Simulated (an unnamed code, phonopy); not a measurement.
# NaH (Fm-3m) at temperature and pressure, part 3 of 3

Wanted: expansion, heat capacity and stiffness of NaH along isobars.

unnamed code; DFT LDA, scalar-relativistic, plane waves, PAW.

So far, principal linear expansion coefficients at 298 K (× 1e-6/K): step 7 (phonons on strained cells, pressure 2 GPa) 27.9.

## 9. Relaxation under pressure, pressure 10 GPa

The study at pressure needs a start near its own equilibrium, so the cell is first relaxed to that pressure.

This step: DFT LDA, scalar-relativistic, plane waves, PAW (unnamed code).

input.yaml

```yaml
crystal:
  lattice:
    - [0.0, 2.3448734987, 2.3448734987]
    - [2.3448734987, 0.0, 2.3448734987]
    - [2.3448734987, 2.3448734987, 0.0]
  atoms:
    - { symbol: Na, position: [0.0, 0.0, 0.0] }
    - { symbol: H, position: [0.5, 0.5, 0.5] }
kpoints:
  mp_grid: { grid: [8, 8, 8] }
hamiltonian:
  xc: lda
scf:
  occupations: { method: fixed }
output:
  forces: true
  stress: true
  eigenvalues: true
relax:
  adjacent_minimum: "off"
  f_tol: 0.001
  max_steps: 60
  cell: { stress_tol: 0.05, p_target: 10.0 }
```

On the command line:

```bash
dft run input.yaml --threads 4 --pin off --max-ram 8192MiB --backend cpu --events-out ev --progress --plain --runs-dir out
```

Numbers of over 12 decimals in the logs are rounded to 6 here.

Log:

```text
[...]
Crystal: 2 atoms, lattice volume = 25.786 Å³
Basis set: ecut = 420 eV, 531 PW (Γ)
Bands: 9, of which v1, the nominal top of the filled ones, is band 5 counted from 1 (4 counted from 0)
Symmetry: 48 space group operations
[...]
k-points: 29 of 512
[...]
P = ⅓ Tr σ = 9.9988 GPa (99.988 kbar)
--- Band table (eV; the first three rows and the last of 29) ---
[...]
--- Relaxed structure (6 steps of the walk, 6 accepted, 2 SCFs on fresh bases) ---
[...]
cell:  # Å, volume = 20.4004 Å³
    - [0, 2.168718, 2.168718]
    - [2.168718, 0, 2.168718]
    - [2.168718, 2.168718, 0]
  atoms:
    - { symbol: Na, position: [0, 0, 0] }
    - { symbol: H, position: [0.500000, 0.500000, 0.500000] }
[key lines of the parts left out:]
SCF converged after 3 iterations
Free energy (F): -1482.547724 eV
Fermi energy:    2.701798 eV
```

Elapsed: 1.4 s, on 4 threads of Arm Neoverse V2, shared host; peak memory 0.26 GiB.

The steps of the relaxation:

| step | energy less that of the first step (eV) | largest force component (eV/Å) | pressure (GPa) | volume (Å³) |
| --- | --- | --- | --- | --- |
| 1 | 0.0000 | 0.0000 | 0.00 | 25.79 |
| 2 | 0.0530 | 0.0000 | 5.49 | 22.20 |
| 3 | 0.1697 | 0.0000 | 11.58 | 19.92 |
| 4 | 0.1337 | 0.0000 | 9.86 | 20.47 |
| 5 | 0.1365 | 0.0000 | 10.00 | 20.42 |
| 6* | 0.1380 | 0.0000 | 9.94 | 20.42 |
| 7 | 0.1392 | 0.0000 | 10.00 | 20.40 |
| 8* | 0.1392 | 0.0000 | 10.00 | 20.40 |

Relaxation steps marked * repeat the geometry before them on a plane-wave basis chosen anew for their cell, so energy and pressure can jump there.

Forces are held to the 48 operations that the run works with; a distortion that breaks them can't arise in this run.

```csv
"conventional cell, symmetrised",before,after,change
a (Å),4.690,4.337,-7.5 %
b (Å),4.690,4.337,-7.5 %
c (Å),4.690,4.337,-7.5 %
volume (Å³/atom),12.89,10.20,-20.9 %
```

Final coordinates:

```xyz
2
Lattice="0.0000 2.1687 2.1687 2.1687 0.0000 2.1687 2.1687 2.1687 0.0000" Properties=species:S:1:pos:R:3 pbc="T T T"
Na    0.0000    0.0000    0.0000
H     2.1687    2.1687    2.1687
```

This step gave:

| Quantity | Value |
| --- | --- |
| pressure | 9.999 GPa |
| gap on the k-mesh | 3.946 eV |
| volume per atom | 10.20 Å³ |

## 10. The quasi-harmonic study, pressure 10 GPa

Thermal expansion follows from how the free energy of the vibrations (and of the electrons in a metal) changes with strain, so the program makes strained cells, their phonons and a fit in one run.

input.yaml

```yaml
crystal:
  lattice:
    - [0.0, 2.1687183517, 2.1687183517]
    - [2.1687183517, 0.0, 2.1687183517]
    - [2.1687183517, 2.1687183517, 0.0]
  atoms:
    - { symbol: Na, position: [0.0, 0.0, 0.0] }
    - { symbol: H, position: [0.5, 0.5, 0.5] }
kpoints:
  mp_grid: { grid: [8, 8, 8] }
hamiltonian:
  xc: lda
scf:
  occupations: { method: fixed }
output:
  eigenvalues: true
phonons:
  method: dfpt
  qmesh: [4, 4, 4]
  temperatures: { t_max: 500.0, t_step: 25 }
  thermal_expansion: { pressure: 10.0 }
```

Log:

```text
[...]
Crystal: 2 atoms, lattice volume = 20.400 Å³
Basis set: ecut = 487.2 eV, 531 PW (Γ), exchange–correlation on 48×48×48 points (8 copies of the dense FFT grid, shifted against one another)
Bands: 9, of which v1, the nominal top of the filled ones, is band 5 counted from 1 (4 counted from 0)
Symmetry: 48 space group operations
[...]
k-points: 29 of 512
[...]
SCF iter   1: F=—  HF=-1482.560013 eV  |F-HF|=—  |Δ(HF+E_count)|=         —  Δρ=1.28e-2  dr2=2.18e-2  ethr=1.77e-3  ⟨swp⟩=4.6  Hψ=1507  notcnv=0  defer=55
[...]
SCF iter   7: F=-1482.549192 eV  HF=-1482.549192 eV  |F-HF|=2.27e-13  |Δ(HF+E_count)|=  2.36e-11  Δρ=2.88e-8  dr2=4.05e-14  ethr=1.00e-12  ⟨swp⟩=6.4  Hψ=1242  notcnv=0
SCF 1 converged in 7 iterations: F = -1482.549192 eV  dr2 = 4.05e-14
[...]
relax step   1: F+E_penalty+E_count = -1482.54919178 eV  Δ(F+E_penalty+E_count) = +0.000e0 eV  max|allowed force component| = 6.800e-31 eV/Å  Δτ_max = 0.0000 Å  (7 SCF iters, accepted)
SCF converged after 7 iterations
Free energy (F): -1482.549192 eV
[...]
Internal energy: -1482.549192 eV  (E = F + TS)
E sigma→0 (E₀):  -1482.549192 eV
Fermi energy:    2.701413 eV
[...]
--- Stress (GPa, compression-positive) ---
        9.997210       0.000000       0.000000
       -0.000000       9.997210      -0.000000
       -0.000000      -0.000000       9.997210
  P = ⅓ Tr σ = 9.9972 GPa (99.972 kbar)
--- Band table (eV; the first three rows and the last of 29) ---
[...]
── thermal expansion: 3 new cells, 3 in all ──
thermal expansion: relaxation of cell 2
thermal expansion: relaxation of cell 3
── thermal expansion: 2 new cells, 5 in all ──
thermal expansion: relaxation of cell 4
thermal expansion: lower-state search of cell 4
thermal expansion: phonons of cell 4
thermal expansion: relaxation of cell 5
thermal expansion: phonons of cell 5
── thermal expansion: 6 new cells, 11 in all ──
thermal expansion: relaxation of cell 6
thermal expansion: relaxation of cell 7
thermal expansion: relaxation of cell 8
thermal expansion: relaxation of cell 9
thermal expansion: relaxation of cell 10
thermal expansion: relaxation of cell 11
thermal expansion: phonons of cell 6
thermal expansion: phonons of cell 7
thermal expansion: phonons of cell 8
--- Relaxed structure (1 steps of the walk, 1 accepted, 0 SCFs on fresh bases) ---
  F+E_penalty+E_count = -1482.54919178 eV   max|allowed force component| = 6.800e-31 eV/Å
  atoms:
    - { symbol: Na, position: [0.0, 0.0, 0.0] }
    - { symbol: H, position: [0.5, 0.5, 0.5] }
--- Thermal expansion: 11 cells in 3 rounds, 10 GPa ---
  no lower state was reached at cell 4
  without vibrations: a 3.06698, b 3.06698, c 3.06698 Å, V 20.3995 Å³, B 61.70 GPa
  at 0 K: a 3.09607, b 3.09607, c 3.09607 Å, V 20.9854 Å³, B 58.99 GPa
  zero-point expansion: a +0.948, b +0.948, c +0.948, V +2.872 %
[...]
0.00    3.09607    3.09607    3.09607    20.9854 |    0.00    0.00    0.00    0.00 |   19.67 |     0.000     0.000 |    58.99    58.99
    50.00    3.09612    3.09612    3.09612    20.9865 |    1.39    1.39    1.39    4.17 |   23.44 |     3.878     3.877 |    58.97    58.98
   100.00    3.09665    3.09665    3.09665    20.9971 |    5.17    5.17    5.17   15.51 |   26.81 |    13.567    13.549 |    58.81    58.89
   150.00    3.09763    3.09763    3.09763    21.0172 |    7.39    7.39    7.39   22.17 |   29.43 |    19.005    18.950 |    58.57    58.74
   200.00    3.09891    3.09891    3.09891    21.0432 |    9.04    9.04    9.04   27.12 |   31.91 |    22.700    22.592 |    58.27    58.55
   250.00    3.10044    3.10044    3.10044    21.0743 |   10.68   10.68   10.68   32.05 |   34.41 |    26.140    25.952 |    57.92    58.34
   298.15    3.10215    3.10215    3.10215    21.1093 |   12.27   12.27   12.27   36.80 |       - |    29.351    29.056 |    57.52    58.10
   325.00    3.10321    3.10321    3.10321    21.1309 |   13.11   13.11   13.11   39.34 |   38.10 |    31.048    30.682 |    57.28    57.97
   375.00    3.10536    3.10536    3.10536    21.1748 |   14.58   14.58   14.58   43.75 |   40.42 |    33.956    33.436 |    56.81    57.69
   425.00    3.10773    3.10773    3.10773    21.2233 |   15.89   15.89   15.89   47.66 |   42.60 |    36.498    35.803 |    56.31    57.40
   475.00    3.11029    3.11029    3.11029    21.2758 |   17.03   17.03   17.03   51.09 |   44.62 |    38.684    37.798 |    55.79    57.10
   500.00    3.11163    3.11163    3.11163    21.3034 |   17.55   17.55   17.55   52.64 |   45.57 |    39.656    38.669 |    55.52    56.94
[...]
vibrations' free energy: its fit leaves 0.0000 meV an atom at the most
  the electrons' free energy at temperature is not in it: every band gap is over 0.52 eV
  free energies summed between the sampled wave vectors
[...]
band gaps on the cells' k-points are 3.796 to 4.001 eV
```

The job ended after 92 s (4 threads; peak memory 0.54 GiB; 5.6 min of CPU time).

This step gave:

- pressure: 9.997 GPa
- volume expansion coefficient at 298 K: 36.80 1e-6/K
- C_P at 298 K: 14.68 J/mol-atom/K
- entropy at 298 K: 15.00 J/mol-atom/K
- isothermal bulk modulus at 298 K: 57.52 GPa
- Grüneisen parameter at 298 K: 0.9261
- volume at 298 K: 10.55 Å³/atom
- principal linear expansion coefficients at 298 K: 12.27, 12.27, 12.27 1e-6/K

Strained cells of the study; zero-point energy where phonons were solved; the pressures are stresses at a fixed cutoff and can carry an offset from the finite basis. Expansion cells, by row:

```csv
cell,|a| (Å),|b| (Å),|c| (Å),V (Å³/atom),E - E_lowest (meV/atom),"pressure, compression positive (GPa)",gap (eV),zero-point energy (meV/atom)
1,3.067,3.067,3.067,10.2,42.41,9.971,3.946,-
2,3.092,3.092,3.092,10.45,28.12,8.553,3.903,-
3,3.043,3.043,3.043,9.959,58.58,11.5,3.99,-
4,3.067,3.067,3.067,10.2,42.35,9.965,3.946,108.1
5,3.082,3.082,3.082,10.36,33.2,9.065,3.919,106.4
6,3.098,3.098,3.098,10.51,24.69,8.2,3.891,104.7
7,3.114,3.114,3.114,10.67,16.93,7.38,3.865,103.1
8,3.129,3.129,3.129,10.83,9.867,6.6,3.838,101.5
9,3.037,3.037,3.037,9.9,62.88,11.9,4.001,-
10,3.052,3.052,3.052,10.05,52.24,10.91,3.973,-
11,3.154,3.154,3.154,11.1,0,5.437,3.796,-
```

Quasi-harmonic; a, b, c are the run's own cell vectors. Expansion, by row:

```csv
T (K),a (Å),b (Å),c (Å),alpha (deg),beta (deg),gamma (deg),cell volume (Å³/cell),alpha_a (1e-6/K),alpha_b (1e-6/K),alpha_c (1e-6/K),alpha_V (1e-6/K),C_P (J/mol-atom/K),C_V (J/mol-atom/K),S (J/mol-atom/K),B_T (GPa),B_S (GPa),Grueneisen,extrapolation,fit error (1e-6/K)
0,3.096,3.096,3.096,60,60,60,20.99,0,0,0,0,0,0,0,58.99,58.99,-,0,0
25,3.096,3.096,3.096,60,60,60,20.99,0.11,0.11,0.11,0.32,0.18,0.18,0.049,58.99,58.99,0.666,0,0
50,3.096,3.096,3.096,60,60,60,20.99,1.39,1.39,1.39,4.17,1.939,1.938,0.6,58.97,58.98,0.802,0,0
75,3.096,3.096,3.096,60,60,60,20.99,3.45,3.45,3.45,10.35,4.603,4.6,1.893,58.91,58.95,0.838,0,0
100,3.097,3.097,3.097,60,60,60,21,5.17,5.17,5.17,15.51,6.783,6.774,3.532,58.81,58.89,0.851,0,0
125,3.097,3.097,3.097,60,60,60,21.01,6.42,6.42,6.42,19.27,8.343,8.326,5.223,58.7,58.82,0.86,0,0
150,3.098,3.098,3.098,60,60,60,21.02,7.39,7.39,7.39,22.17,9.502,9.475,6.851,58.57,58.74,0.867,0,0
175,3.098,3.098,3.098,60,60,60,21.03,8.23,8.23,8.23,24.69,10.46,10.43,8.39,58.43,58.65,0.876,0,0
200,3.099,3.099,3.099,60,60,60,21.04,9.04,9.04,9.04,27.12,11.35,11.3,9.845,58.27,58.55,0.886,0,0
225,3.1,3.1,3.1,60,60,60,21.06,9.86,9.86,9.86,29.57,12.21,12.14,11.23,58.1,58.45,0.897,0,0
250,3.1,3.1,3.1,60,60,60,21.07,10.68,10.68,10.68,32.05,13.07,12.98,12.56,57.92,58.34,0.908,0,0.01
275,3.101,3.101,3.101,60,60,60,21.09,11.51,11.51,11.51,34.53,13.91,13.79,13.85,57.72,58.22,0.918,0,0.01
298.1,3.102,3.102,3.102,60,60,60,21.11,12.27,12.27,12.27,36.8,14.68,14.53,15,57.52,58.1,0.926,0,0.01
300,3.102,3.102,3.102,60,60,60,21.11,12.33,12.33,12.33,36.98,14.73,14.59,15.1,57.5,58.1,0.927,0,0.01
325,3.103,3.103,3.103,60,60,60,21.13,13.11,13.11,13.11,39.34,15.52,15.34,16.31,57.28,57.97,0.935,0,0.01
350,3.104,3.104,3.104,60,60,60,21.15,13.87,13.87,13.87,41.6,16.27,16.05,17.48,57.05,57.83,0.942,0,0.01
375,3.105,3.105,3.105,60,60,60,21.17,14.58,14.58,14.58,43.75,16.98,16.72,18.63,56.81,57.69,0.948,0,0.01
400,3.107,3.107,3.107,60,60,60,21.2,15.26,15.26,15.26,45.77,17.64,17.33,19.75,56.56,57.55,0.953,0,0.01
425,3.108,3.108,3.108,60,60,60,21.22,15.89,15.89,15.89,47.66,18.25,17.9,20.84,56.31,57.4,0.958,0,0.01
450,3.109,3.109,3.109,60,60,60,21.25,16.48,16.48,16.48,49.44,18.82,18.42,21.89,56.05,57.25,0.962,0,0.02
475,3.11,3.11,3.11,60,60,60,21.28,17.03,17.03,17.03,51.09,19.34,18.9,22.93,55.79,57.1,0.966,0,0.02
500,3.112,3.112,3.112,60,60,60,21.3,17.55,17.55,17.55,52.64,19.83,19.34,23.93,55.52,56.94,0.97,0,0.02
```

Table of expansion coefficient by temperature; values in 1e-6/K:

```
temperature (K)  volume  principal 1
              0       0            0
             25    0.32         0.11
             50    4.17         1.39
             75    10.3         3.45
            100    15.5         5.17
            125    19.3         6.42
            150    22.2         7.39
            175    24.7         8.23
            200    27.1         9.04
            225    29.6         9.86
            250    32.0         10.7
            275    34.5         11.5
            298    36.8         12.3
            300    37.0         12.3
            325    39.3         13.1
            350    41.6         13.9
            375    43.8         14.6
            400    45.8         15.3
            425    47.7         15.9
            450    49.4         16.5
            475    51.1         17.0
            500    52.6         17.6
```

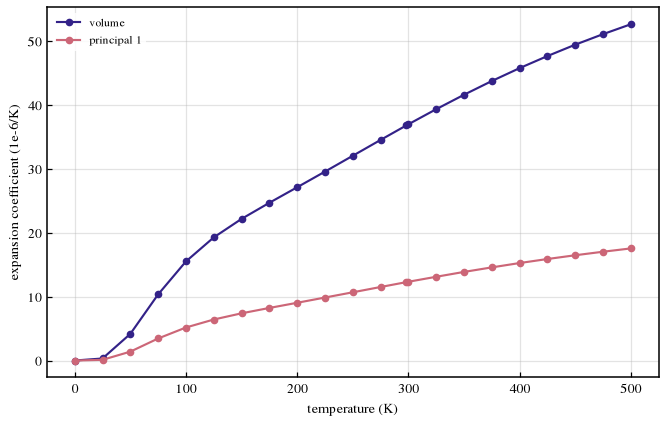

Expansion coefficient against temperature.

Changing the pressure (2 → 10 GPa) takes the volume expansion at 298 K from 83.8 to 36.8 × 10⁻⁶/K and B_T from 30.0 to 57.5 GPa.

## 11. Free-energy fit, pressure 10 GPa

This step: DFT LDA, scalar-relativistic, plane waves, PAW (phonopy 4.10.0).

Numbers from this step:

| Item | Value |
| --- | --- |
| volume expansion coefficient at 300 K | 36.93 1e-6/K |
| isothermal bulk modulus at 300 K | 57.56 GPa |
| C_P at 300 K | 14.74 J/mol-atom/K |
| Grüneisen parameter at 300 K | 0.926 |

Table of energy (each curve on its own zero) by volume; values in meV/atom:

```
volume (Å³/atom)  static  F at 0 K  F at 300 K  F at 500 K
          10.201    32.5      35.8        36.5        37.5
          10.355    23.3      25.0        25.3        25.8
          10.512    14.8      14.8        14.8        14.8
          10.672    7.07      5.42        5.08        4.58
          10.833       0     -3.27       -3.96       -4.98
```

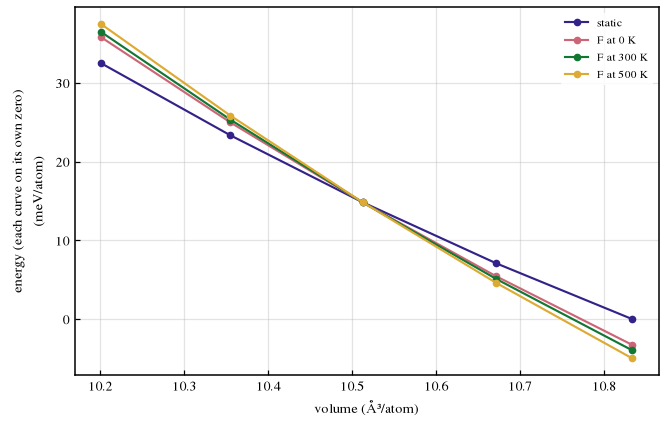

Energy (each curve on its own zero), plotted against volume.

At 10 GPa: the fit is of F + PV, and the F(V) shown holds no PV. Qha vinet, by row:

```
T (K)  fitted volume (Å³/atom)  alpha_V (1e-6/K)  B_T (GPa)  C_P (J/mol-atom/K)  Grueneisen
   75                     10.5             10.17      58.89                 4.5      0.8224
  100                     10.5             15.28       58.8               6.723      0.8384
  125                     10.5             19.13      58.69               8.321      0.8531
  150                    10.51             22.11      58.57               9.501      0.8649
  175                    10.52             24.67      58.44               10.47      0.8757
  200                    10.52             27.11      58.29               11.36      0.8865
  225                    10.53             29.56      58.13               12.22      0.8973
  250                    10.54             32.03      57.95               13.08      0.9078
  275                    10.55              34.5      57.76               13.92      0.9175
  300                    10.56             36.93      57.56               14.74      0.9264
  325                    10.57             39.28      57.35               15.53      0.9343
  350                    10.58             41.53      57.13               16.27      0.9413
  375                    10.59             43.66      56.91               16.98      0.9475
  400                     10.6             45.66      56.68               17.64      0.9529
  425                    10.61             47.54      56.44               18.25      0.9578
  450                    10.62             49.29      56.19               18.82      0.9621
  475                    10.64             50.93      55.95               19.34      0.9659
```

Table of volume expansion coefficient by temperature; values in 1e-6/K:

```
temperature (K)  phonopy-qha, Vinet  unnamed's own study
             75                10.2                10.3
            100                15.3                15.5
            125                19.1                19.3
            150                22.1                22.2
            175                24.7                24.7
            200                27.1                27.1
            225                29.6                29.6
            250                32.0                32.0
            275                34.5                34.5
            300                36.9                37.0
            325                39.3                39.3
            350                41.5                41.6
            375                43.7                43.8
            400                45.7                45.8
            425                47.5                47.7
            450                49.3                49.4
            475                50.9                51.1
```

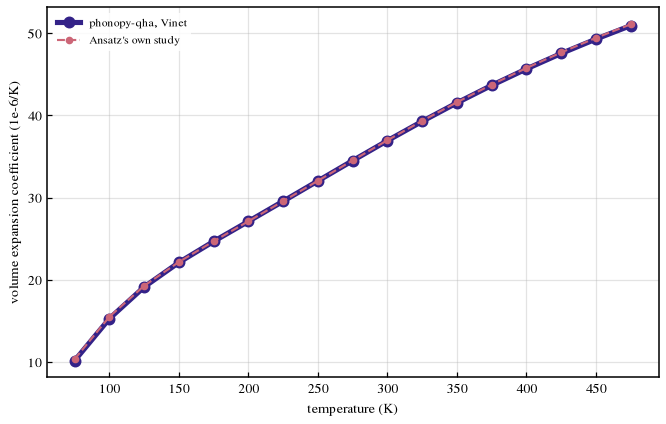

Volume expansion coefficient, plotted against temperature.

The fit gives a volume expansion of 36.9 × 10⁻⁶/K at 300 K, against 36.8 at 298 K from the study itself, whose static fit uses more cells.

## 12. Summary of results

* settings of these figures: LDA, 487.2 eV, k 8×8×8, q 4×4×4, 2 GPa
* volume expansion coefficient at 298 K: 83.83 1e-6/K
* C_P at 298 K: 16.99 J/mol-atom/K
* entropy at 298 K: 18.03 J/mol-atom/K
* isothermal bulk modulus at 298 K: 29.96 GPa
* Grüneisen parameter at 298 K: 1.167
* volume at 298 K: 12.73 Å³/atom
* principal linear expansion coefficients at 298 K: 27.95, 27.95, 27.95 1e-6/K

In words: Near room temperature and at 2 GPa NaH expands by 83.8 × 10⁻⁶/K in volume by LDA, with C_P = 17.0 J/(mol K) per mole of atoms and B_T = 30.0 GPa. C_P at room temperature is 68 % of the classical 3R an atom, so the stiffest modes are still partly frozen out. Going from 2 to 10 GPa changes the volume expansion at 298 K from 83.8 to 36.8 × 10⁻⁶/K; since α = γC_V/(B V), it follows the bulk modulus (30.0 → 57.5 GPa) and the Grüneisen parameter (1.2 → 0.93). The PAW files were made for PBE and are used here under another functional, for which the program regenerates the frozen cores.

[Logs are printed without paths, hosts, clocks, repeated set-up lines and the standing remarks that a program may print on its own settings, such as how far it seeks lower states.]

[Hosts, paths, dates, database ids (printed as entryN), source tags and the programs' standing remarks are cut or masked in the printed files.]

[A step with changed settings may run another functional than the one named; its input shows which.]
